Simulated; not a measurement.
## Single-point calculation, with input and output: SiO2

The run: single-point calculation of SiO2 (12 atoms in the cell). Method and program: DFT PBE, scalar-relativistic, plane waves, PAW, no spin polarisation.

The structure derives from a Materials Project entry. Figures and captions count atoms from 1; the log counts them from 0 in places.

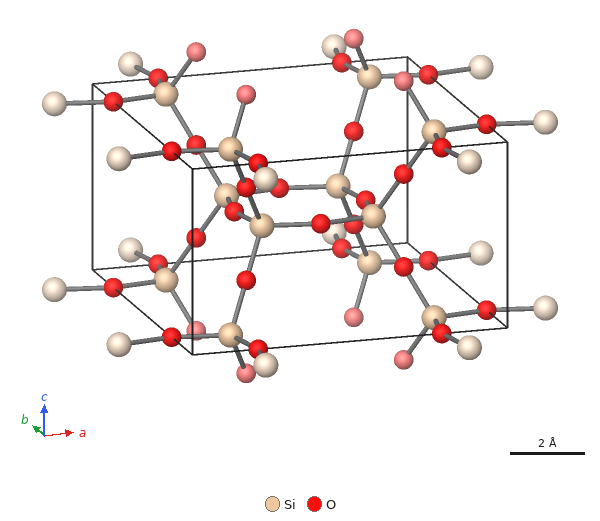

*The input geometry (ball-and-stick view of the cell 2 times as large as that of the calculation, set on its symmetry axes, seen slightly off an axis; neighbours outside the cell are drawn fainter). An atom can appear more than once, as a periodic image.*

Near neighbours in the periodic cell (some may lie outside the picture): Si has 4 O at 1.60 to 1.61 Å; O has 2 Si at 1.60 to 1.61 Å.

**Input file**
```yaml
crystal:
  lattice:
    - [-4.47204052, 4.47204052, 2.61177035]
    - [4.47204052, -4.47204052, 2.61177035]
    - [4.47204052, 4.47204052, -2.61177035]
  atoms:
    - { symbol: Si, position: [0.17688858, 0.17688858, 0.35377716] }
    - { symbol: Si, position: [0.82311142, 0.17688858, 0.0] }
    - { symbol: Si, position: [0.17688858, 0.82311142, 0.0] }
    - { symbol: Si, position: [0.82311142, 0.82311142, 0.64622284] }
    - { symbol: O, position: [0.5, 0.5, 0.5] }
    - { symbol: O, position: [0.0, 0.5, 0.0] }
    - { symbol: O, position: [0.5, 0.0, 0.0] }
    - { symbol: O, position: [0.0, 0.0, 0.5] }
    - { symbol: O, position: [0.0, 0.20854866, 0.20854866] }
    - { symbol: O, position: [0.79145134, 0.0, 0.79145134] }
    - { symbol: O, position: [0.20854866, 0.0, 0.20854866] }
    - { symbol: O, position: [0.0, 0.79145134, 0.79145134] }
basis:
  ecutwfc: 420
kpoints:
  mp_grid: { grid: [4, 4, 4] }
hamiltonian:
  xc: pbe
scf:
  occupations: { method: gaussian, width: 0.1 }
output:
  forces: true
  stress: true
  eigenvalues: true
```

Command:
```bash
dft run input.yaml --threads 4 --pin off --max-ram 12288MiB --backend cpu --events-out ev --progress --plain --runs-dir out
```

**Output**
```
Engine: dft, aarch64-unknown-linux-gnu
Pseudopotentials: kind: paw
Pseudopotential: Si, paw, valence charge 4, recommended cutoff 420 eV (normal), Si.paw
Pseudopotential: O, paw, valence charge 6, recommended cutoff 420 eV (normal), O.paw
Functional definition: PBE
  parameter kappa = 0.804
  parameter beta = 0.06672455060314922
  exchange = pbe_x(kappa = kappa, mu = beta*pi^2/3)
  correlation = pbe_c(beta = beta)
Crystal: 12 atoms, lattice volume = 208.933 Å³
Basis set: ecut = 420 eV, 4053 PW (Γ), exchange–correlation on 96×96×96 points (8 copies of the dense FFT grid, shifted against one another)
Bands: 44, of which v1, the nominal top of the filled ones, is band 32 counted from 1 (31 counted from 0)
Symmetry: 16 space group operations
Space group: I4/mmm (ITA 139), of the structure as read, at distance tolerance 5.9e-5 Å
k-points: 13 of 64
Non-local potential: Si, projectors of the file, l = 0: 2, l = 1: 2, l = 2: 2
Non-local potential: O, projectors of the file, l = 0: 2, l = 1: 2, l = 2: 1
PAW form: soft (Blöchl's): semilocal exchange-correlation on the pseudo side does not see the compensation charge
PAW one-centre angular grid: Si, 110 points (default); XC on 64 Gauss nodes
PAW one-centre angular grid: O, 110 points (default); XC on 64 Gauss nodes
Initial density: superposition of atomic densities (neutral atoms: chi_scale 0, normalization atom), corrected by the library's trained network
Initial wavefunctions: pseudopotential atomic-orbital guess
Functional: x = pbe(κ = 0.804, μ = 0.2195149727645171), c = pbe(β = 0.06672455060314922)
SCF iter   1: F=—  HF=-7096.198622 eV  |F-HF|=—  |Δ(HF+E_count)|=         —  Δρ=1.60e-3  dr2=3.84e-3  ethr=1.77e-3  ⟨swp⟩=7.8  Hψ=3104  notcnv=0  defer=5
preconditioner: auto → Resta (q_TF=auto, 2.240 Å⁻¹)  ε∞=2.6  [insulator: Δε(μ)=5.419 eV  Ē_g=16.472 eV  σ=0.100 eV  W_gap=1.00  n_scr=44 (ndim 8)  ℏωp=20.6 eV  f_vac=0.343  D(μ)=0.00/eV (n_scr^D=0)  ε∞_Penn≈2.6]
SCF iter   2: F=—  HF=-7096.200376 eV  |F-HF|=—  |Δ(HF+E_count)|=   1.75e-3  Δρ=5.25e-4  dr2=2.41e-4  ethr=5.99e-6  ⟨swp⟩=2.0  Hψ=1010  notcnv=0  defer=10
SCF iter   3: F=—  HF=-7096.200732 eV  |F-HF|=—  |Δ(HF+E_count)|=   3.57e-4  Δρ=2.51e-4  dr2=7.82e-5  ethr=3.76e-7  ⟨swp⟩=2.0  Hψ=747  notcnv=0  defer=1
automatic band count: iteration 3 solves 41 bands in place of 44: the levels show a gap, and the empty bands left out lie too high to hold charge; the band table lists the bands solved (type scf.n_extra_bands for more)
SCF iter   4: F=—  HF=-7096.200938 eV  |F-HF|=—  |Δ(HF+E_count)|=   2.06e-4  Δρ=3.76e-5  dr2=3.66e-6  ethr=1.22e-7  ⟨swp⟩=2.0  Hψ=928  notcnv=0  defer=1
SCF iter   5: F=—  HF=-7096.200934 eV  |F-HF|=—  |Δ(HF+E_count)|=   4.19e-6  Δρ=2.42e-5  dr2=1.09e-6  ethr=5.72e-9  ⟨swp⟩=2.0  Hψ=842  notcnv=0  defer=1
SCF iter   6: F=—  HF=-7096.200933 eV  |F-HF|=—  |Δ(HF+E_count)|=   9.32e-7  Δρ=8.25e-6  dr2=1.24e-7  ethr=1.71e-9  ⟨swp⟩=2.0  Hψ=807  notcnv=0  defer=1
SCF iter   7: F=-7096.200933 eV  HF=-7096.200933 eV  |F-HF|=2.71e-9  |Δ(HF+E_count)|=   6.38e-8  Δρ=1.68e-6  dr2=5.85e-9  ethr=1.56e-10  ⟨swp⟩=9.5  Hψ=2380  notcnv=0
SCF 1 converged in 7 iterations: F = -7096.200933 eV  dr2 = 5.85e-9
  greatest PAW one-centre occupation: 0.861 electrons in one spin orbital (limit 2), on the O atom at site 11 (counted from 0), in its partial waves of l = 0
SCF converged after 7 iterations
Free energy (F): -7096.200933 eV
Harris-Foulkes:  -7096.200933 eV  (|F-HF|=2.71e-9)
Internal energy: -7096.200933 eV  (E = F + TS)
E sigma→0 (E₀):  -7096.200933 eV
Fermi energy:    2.705245 eV
--- Per-component energies (eV) ---
  E_band       = -452.563641
  E_kinetic    = 1613.762468
  E_local      = -5496.751884  (includes V_loc(G=0)·N_el)
  E_nonlocal   = 481.389689
  E_hartree    = 2102.572036
  E_xc         = -816.644596
  E_vxc        = -947.833430  (∫ρ·V_xc dr)
  E_paw        = -3326.722142  (= ΣΔE_a)
  E_vpaw       = -308.293281  (= ΣTr[D̂ρ^β])
  E_aug_tail   = 0.021003  (compensation charges beyond the density's cutoff)
  E_ewald      = -1653.827506
  E_smearing   = -0.000000  (= −TS)
  E_closure    = 0.000000  (closes the sum)
  Σ components = -7096.200933   (vs F -7096.200933, Δ=0.00e0)
--- Forces (eV/Å), atoms counted from 1 ---
  atom   1  Si    -0.03195854    -0.03195854     0.00000000
  atom   2  Si    -0.03195854     0.03195854     0.00000000
  atom   3  Si     0.03195854    -0.03195854     0.00000000
  atom   4  Si     0.03195854     0.03195854     0.00000000
  atom   5  O      0.00000000     0.00000000     0.00000000
  atom   6  O      0.00000000    -0.00000000     0.00000000
  atom   7  O      0.00000000    -0.00000000    -0.00000000
  atom   8  O      0.00000000     0.00000000     0.00000000
  atom   9  O      0.21609455     0.00000000     0.00000000
  atom  10  O     -0.00000000    -0.21609455     0.00000000
  atom  11  O      0.00000000     0.21609455     0.00000000
  atom  12  O     -0.21609455     0.00000000     0.00000000
  max |Σ_I F_I| component: 2.78e-17 eV/Å
--- Stress (GPa, compression-positive) ---
        3.583639       0.000000       0.000000
        0.000000       3.583639       0.000000
        0.000000       0.000000       3.804138
  P = ⅓ Tr σ = 3.6571 GPa (36.571 kbar)
--- Band table (eV; the first three rows and the last of 13) ---
  k-point 0: bands = ["-19.4946", "-18.6325", "-18.0829", "-18.0829", "-17.4881", "-17.4563", "-17.4563", "-17.4356", "-8.9937", "-8.9937", "-7.4350", "-6.0006", "-5.8171", "-5.8171", "-5.4807", "-5.4364", "-3.3385", "-2.7866", "-2.7866", "-2.6261", "-2.1237", "-2.0715", "-2.0715", "-1.9774", "-1.9774", "-1.4219", "-1.3871", "-1.3871", "-0.8364", "-0.6866", "-0.0374", "-0.0295", "5.4328", "8.3507", "8.5912", "8.8749", "9.1992", "9.5453", "9.5453", "10.2763", "10.2763"]
  k-point 1: bands = ["-19.4174", "-18.8359", "-18.0788", "-17.9600", "-17.4718", "-17.4564", "-17.4563", "-17.4411", "-9.1817", "-8.9758", "-7.1205", "-5.9295", "-5.9138", "-5.7869", "-5.5618", "-5.5099", "-3.3213", "-2.7053", "-2.6995", "-2.5959", "-2.2351", "-2.2251", "-2.1710", "-2.1513", "-1.8918", "-1.5616", "-1.4327", "-1.1374", "-0.5797", "-0.5793", "-0.1864", "-0.1126", "5.7998", "7.9033", "8.5750", "9.0382", "9.0804", "9.6272", "9.7505", "9.9534", "10.1007"]
  k-point 2: bands = ["-19.2657", "-19.0759", "-18.0746", "-17.8787", "-17.4564", "-17.4563", "-17.4517", "-17.4467", "-9.3325", "-8.9577", "-6.7831", "-6.0691", "-5.7650", "-5.7359", "-5.7249", "-5.6146", "-3.2889", "-2.5632", "-2.5488", "-2.5389", "-2.4710", "-2.3571", "-2.2894", "-2.2869", "-1.8458", "-1.6484", "-1.4801", "-0.7731", "-0.4750", "-0.3980", "-0.3944", "-0.2620", "6.5856", "6.9386", "8.6746", "8.9060", "9.5233", "9.6923", "9.7634", "9.9543", "9.9664"]
  k-point 12: bands = ["-19.0735", "-19.0735", "-18.6595", "-17.4676", "-17.4585", "-17.4452", "-17.4445", "-17.4445", "-10.0494", "-7.9131", "-6.5710", "-6.5710", "-5.9439", "-5.7420", "-5.7420", "-5.4381", "-3.3501", "-3.0092", "-2.6980", "-2.5400", "-2.3737", "-2.3737", "-2.2831", "-1.8061", "-1.8061", "-1.5818", "-1.4504", "-1.0305", "-1.0305", "-0.1917", "-0.0238", "-0.0238", "7.6164", "7.6383", "7.6383", "8.0073", "8.7090", "8.7090", "9.2223", "9.8789", "9.8789"]
```

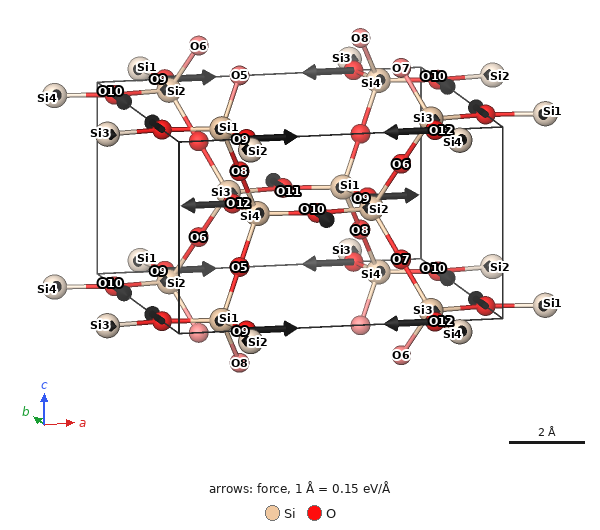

*Forces on the atoms as black arrows (ball-and-stick view of the cell 2 times as large as that of the calculation, set on its symmetry axes, seen slightly off an axis; neighbours outside the cell are drawn fainter; atoms are numbered from 1 in the order of the input).*

The largest act on O9, O10, O11, O12 (0.22 eV/Å). The geometry is not a stationary point of this energy.

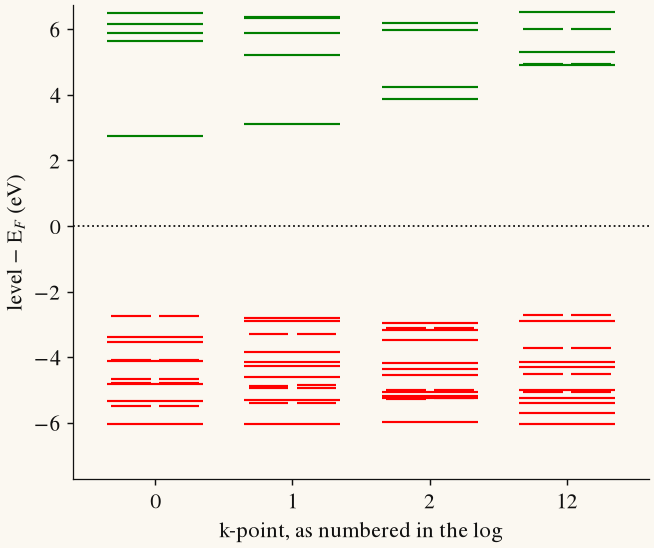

*Kohn–Sham levels near the Fermi level (dotted) at the few k-points that the log prints; levels within 0.02 eV of each other stand side by side.*

Among these points the highest filled and lowest empty levels are 5.46 eV apart, which is the gap on the mesh.

**Summary**

| quantity | value |
| --- | --- |
| outcome | converged |
| space group (tolerance 0.01 Å) | I4/mmm (139) |
| electrons treated | 64 |
| free energy | −7096.2009 eV |
| Fermi energy | 2.705 eV |
| gap on the k-point mesh | 5.46 eV |
| pressure | 3.66 GPa |
| largest force (length of the vector) | 0.216 eV/Å |
| hardware | 4 threads of Arm Neoverse V1, 24 GiB of memory available, shared host |
| wall time | 2 s (CPU time 7.4 s) |
| peak memory | 0.58 GiB |
